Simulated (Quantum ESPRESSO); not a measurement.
# LiBr: band edges, effective masses and transport, part 4 of 5

Aim: where do the bands of LiBr have their extrema, how heavy are electrons and holes, and what Seebeck coefficient follows?

Quantum ESPRESSO 7.5; DFT LDA, scalar-relativistic, plane waves, PseudoDojo norm-conserving pseudopotentials.

So far. Step 2 (A first look on a coarse mesh): The cell starts stretched (-2.8 GPa), and the mesh shows a gap of 4.64 eV. Step 3 (Ground state): At this level the gap is 4.64 eV on the k-mesh of the self-consistent run, which can miss the band edges.

## (7) Effective masses

Central differences along 13 directions give the curvature at each extremum. Two step lengths are used, which the caption names.

Input file bands.in:

```
 &control
  verbosity = 'high'
    calculation='bands',
    prefix='x',
    outdir='./tmp',
    pseudo_dir='./pseudo',
 /
 &system
  nbnd = 13
    ibrav=0,
    nat=2,
    ntyp=2,
    ecutwfc=74.0,
    occupations='fixed',
 /
 &electrons
  diago_full_acc = .true.
  diago_thr_init = 1.0d-9
    conv_thr=1.0d-12,
    mixing_beta=0.7,
    electron_maxstep=100,
 /
ATOMIC_SPECIES
 Li      6.9400  Li.upf
 Br     79.9040  Br.upf
CELL_PARAMETERS angstrom
     0.000000000    2.750650000    2.750650000
     2.750650000    0.000000000    2.750650000
     2.750650000    2.750650000    0.000000000
ATOMIC_POSITIONS crystal
 Li     0.000000000   0.000000000   0.000000000
 Br     0.500000000   0.500000000   0.500000000
K_POINTS crystal
 159
   0.000000000  0.000000000  0.000000000 1
   0.000000000  0.003502236  0.003502236 1
   0.003502236  0.000000000  0.003502236 1
   0.003502236  0.003502236  0.000000000 1
   0.002476455  0.002476455  0.004952910 1
  -0.002476455  0.002476455  0.000000000 1
   0.002476455  0.004952910  0.002476455 1
  -0.002476455  0.000000000  0.002476455 1
      [... 151 more points cut here ...]
```

Run with:

```
$ OMP_NUM_THREADS=1 mpirun -n 4 pw.x -nk 4 -in bands.in > bands.out
```

Output:

```text
[banner, memory and clock lines left out]
Program PWSCF v.7.5

     Atomic positions and unit cell read from directory:
     ./tmp/x.save/

     Message from routine setup:
     using ibrav=0 with symmetry is DISCOURAGED, use correct ibrav instead

     G-vector sticks info

     bravais-lattice index     =            0
     lattice parameter (alat)  =       7.3510  a.u.
     unit-cell volume          =     280.8876 (a.u.)^3
     number of atoms/cell      =            2
     number of atomic types    =            2
     number of electrons       =        10.00
     number of Kohn-Sham states=           13
     kinetic-energy cutoff     =      74.0000  Ry
     charge density cutoff     =     296.0000  Ry
     Exchange-correlation= SLA  PW   NOGX NOGC
                           (   1   4   0   0   0   0   0)

     celldm(1)=   7.351047  celldm(2)=   0.000000  celldm(3)=   0.000000
     celldm(4)=   0.000000  celldm(5)=   0.000000  celldm(6)=   0.000000

     crystal axes: (cart. coord. in units of alat)
               a(1) = (   0.000000   0.707107   0.707107 )
               a(2) = (   0.707107   0.000000   0.707107 )
               a(3) = (   0.707107   0.707107   0.000000 )

     reciprocal axes: (cart. coord. in units 2 pi/alat)
               b(1) = ( -0.707107  0.707107  0.707107 )
               b(2) = (  0.707107 -0.707107  0.707107 )
               b(3) = (  0.707107  0.707107 -0.707107 )

     PseudoPot. # 1 for Li read from file:
     ./pseudo/Li.upf
     Pseudo is Norm-conserving, Zval =  3.0
     Using radial grid of 1944 points,  4 beta functions with:
                l(1) =   0
                l(2) =   0
                l(3) =   1
                l(4) =   1

     PseudoPot. # 2 for Br read from file:
     ./pseudo/Br.upf
     Pseudo is Norm-conserving + core correction, Zval =  7.0
     Using radial grid of 1084 points,  6 beta functions with:
                l(1) =   0
                l(2) =   0
                l(3) =   1
                l(4) =   1
                l(5) =   2
                l(6) =   2

     atomic species   valence    mass     pseudopotential
     Li                3.00     6.94000     Li( 1.00)
     Br                7.00    79.90400     Br( 1.00)

     48 Sym. Ops., with inversion, found

   Cartesian axes

     site n.     atom                  positions (alat units)
         1        Li     tau(   1) = (   0.0000000   0.0000000   0.0000000  )
         2        Br     tau(   2) = (   0.7071068   0.7071068   0.7071068  )

   Crystallographic axes

     site n.     atom                  positions (cryst. coord.)
         1        Li     tau(   1) = (  0.0000000  0.0000000  0.0000000  )
         2        Br     tau(   2) = (  0.5000000  0.5000000  0.5000000  )

     number of k points=   159
                       cart. coord. in units 2pi/alat
        k(    1) = (   0.0000000   0.0000000   0.0000000), wk =   0.0125786
        k(    2) = (   0.0049529   0.0000000  -0.0000000), wk =   0.0125786
        k(    3) = (   0.0000000   0.0049529  -0.0000000), wk =   0.0125786
        k(    4) = (   0.0000000   0.0000000   0.0049529), wk =   0.0125786
        k(    5) = (   0.0035022   0.0035022   0.0000000), wk =   0.0125786
        k(    6) = (   0.0035022  -0.0035022   0.0000000), wk =   0.0125786
        [...]

                       cryst. coord.
        k(    1) = (   0.0000000   0.0000000   0.0000000), wk =   0.0125786
        k(    2) = (   0.0000000   0.0035022   0.0035022), wk =   0.0125786
        k(    3) = (   0.0035022   0.0000000   0.0035022), wk =   0.0125786
        k(    4) = (   0.0035022   0.0035022   0.0000000), wk =   0.0125786
        k(    5) = (   0.0024765   0.0024765   0.0049529), wk =   0.0125786
        k(    6) = (  -0.0024765   0.0024765   0.0000000), wk =   0.0125786
        [...]

     Dense  grid:    24045 G-vectors     FFT dimensions: (  45,  45,  45)

     Dynamical RAM for                 wfc:       0.60 MB

     Dynamical RAM for     wfc (w. buffer):       0.60 MB

     Dynamical RAM for           str. fact:       0.73 MB

     Dynamical RAM for           local pot:       0.00 MB

     Dynamical RAM for          nlocal pot:       1.20 MB

     Dynamical RAM for                qrad:       2.76 MB

     Dynamical RAM for          rho,v,vnew:       3.19 MB

     Dynamical RAM for           G-vectors:       1.56 MB

     Dynamical RAM for          h,s,v(r/c):       0.03 MB

     Dynamical RAM for          <psi|beta>:       0.01 MB

     Dynamical RAM for                 psi:       1.20 MB

     Dynamical RAM for                hpsi:       1.20 MB

     Dynamical RAM for      wfcinit/wfcrot:       1.20 MB

     The potential is recalculated from file :
     ./tmp/x.save/charge-density

     Starting wfcs are    6 randomized atomic wfcs +    7 random wfcs

     Band Structure Calculation
     Davidson diagonalization with overlap

     Computing kpt #:     1  of    40 on this pool

     Computing kpt #:     2  of    40 on this pool

     Computing kpt #:     3  of    40 on this pool

     Computing kpt #:     4  of    40 on this pool

     Computing kpt #:     5  of    40 on this pool

     Computing kpt #:     6  of    40 on this pool

     Computing kpt #:     7  of    40 on this pool

     Computing kpt #:     8  of    40 on this pool

     Computing kpt #:     9  of    40 on this pool

     Computing kpt #:    10  of    40 on this pool

     Computing kpt #:    11  of    40 on this pool

     Computing kpt #:    12  of    40 on this pool

     Computing kpt #:    13  of    40 on this pool

     Computing kpt #:    14  of    40 on this pool

     Computing kpt #:    15  of    40 on this pool

     Computing kpt #:    16  of    40 on this pool

[...]
Computing kpt #:    33  of    40 on this pool

     Computing kpt #:    34  of    40 on this pool

     Computing kpt #:    35  of    40 on this pool

     Computing kpt #:    36  of    40 on this pool

     Computing kpt #:    37  of    40 on this pool

     Computing kpt #:    38  of    40 on this pool

     Computing kpt #:    39  of    40 on this pool

     Computing kpt #:    40  of    40 on this pool

     ethr =  1.00E-09,  avg # of iterations = 37.6

     End of band structure calculation

          k = 0.0000 0.0000 0.0000 (  2975 PWs)   bands (ev):

   -41.5386 -11.7334   1.7652   1.7652   1.7652   6.4096  12.1473  12.1473
    12.1473  13.7181  13.7181  13.7181  14.9417

          k = 0.0050 0.0000-0.0000 (  2975 PWs)   bands (ev):

   -41.5386 -11.7333   1.7647   1.7651   1.7651   6.4103  12.1461  12.1472
    12.1472  13.7113  13.7190  13.7190  14.9419

          k = 0.0000 0.0050-0.0000 (  2975 PWs)   bands (ev):

   -41.5386 -11.7333   1.7647   1.7651   1.7651   6.4103  12.1461  12.1472
    12.1472  13.7113  13.7190  13.7190  14.9419

          k = 0.0000 0.0000 0.0050 (  2975 PWs)   bands (ev):

   -41.5386 -11.7333   1.7647   1.7651   1.7651   6.4103  12.1461  12.1472
    12.1472  13.7113  13.7190  13.7190  14.9419

     [... levels at further points cut ...]
          k = 0.0286-0.1464 0.0892 (  3016 PWs)   bands (ev):

   -41.5383 -11.6524   1.0959   1.5826   1.7340   7.1196  11.1941  11.6415
    11.9687  12.4308  13.8596  14.3160  16.2286

     XML data file, pseudopotentials, collected wavefunctions
```

Run time: 26 s. Hardware: 4 MPI ranks of Intel Xeon Platinum 8259CL at 2.50GHz (Skylake/Cascade Lake), shared host; peak memory 0.09 GiB; 1.7 min of CPU time.

Numbers from this step:

* gap: 4.637 eV
* least direct gap at the extrema: 4.644 eV

Principal masses from central differences at 0.008 and 0.03 1/Å; none where several bands meet, where no mass tensor could be fitted or where the gap at the point is too small for a parabola; 0.04 and 0.08 1/Å away from Γ, extrapolated to zero step, since the plane-wave count jumps with k. Band extrema:

```
      band     point  k1      k2       k3  valleys in the zone  degeneracy  E - E_VBM (eV)  direct gap there (eV)  m1 (m_e)  m2 (m_e)  m3 (m_e)  DOS mass of one valley (m_e)  conductivity mass (m_e)  non-parabolicity (1/eV)
conduction         Γ   0       0        0                    1           1           4.637                  4.644     0.337     0.337     0.337                         0.337                    0.337                        -
conduction         L   0       0      0.5                    4           1           5.348                  5.617     0.276     0.276       1.4                         0.474                    0.376                        -
   valence  Γ-K 0.22   0  0.0833  -0.0833                   12           1               0                   5.29     0.464      1.69      10.1                             2                     1.05                        -
```

Cartesian directions of the cell. Directional masses, by row:

```
      band     point  branch from the edge  offset from the edge (eV)  m along 100 (m_e)  m along 010 (m_e)  m along 001 (m_e)  m along 110 (m_e)  m along 101 (m_e)  m along 011 (m_e)  m along 111 (m_e)
conduction         Γ                     1                          0              0.337              0.337              0.337              0.337              0.337              0.337              0.337
conduction         L                     1                          0              0.376              0.376              0.376              0.593              0.276              0.276              0.303
   valence  Γ-K 0.22                     1                          0                1.7              0.887              0.887               1.16               1.16              0.464              0.612
```

Band alignment, in eV, zero at the valence-band maximum:

```
                  energy (eV)
    conduction Γ         4.64
    conduction L         5.35
valence Γ-K 0.22         0.00
```

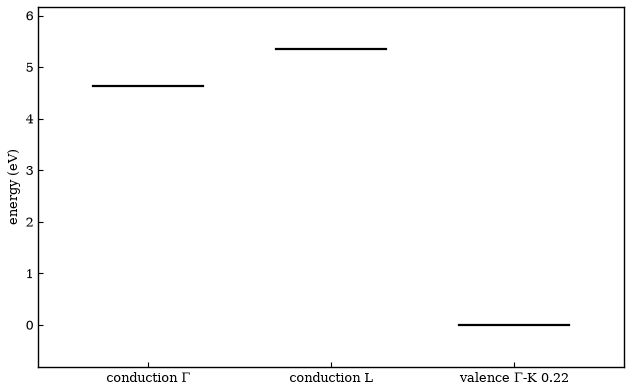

Band alignment.

The refined gap is 4.637 eV, 7 meV under the value on the ground-state mesh, which misses an extremum.

(Continued in part 5 of 5.)

[Launcher and loader lines and one remark on files are left out of these logs.]

[Logs are printed without paths, hosts, clocks, repeated set-up lines and the standing remarks that a program may print on its own settings, such as how far it seeks lower states.]

[Hosts, paths, dates, database ids (printed as entryN), source tags and the programs' standing remarks are cut or masked in the printed files.]
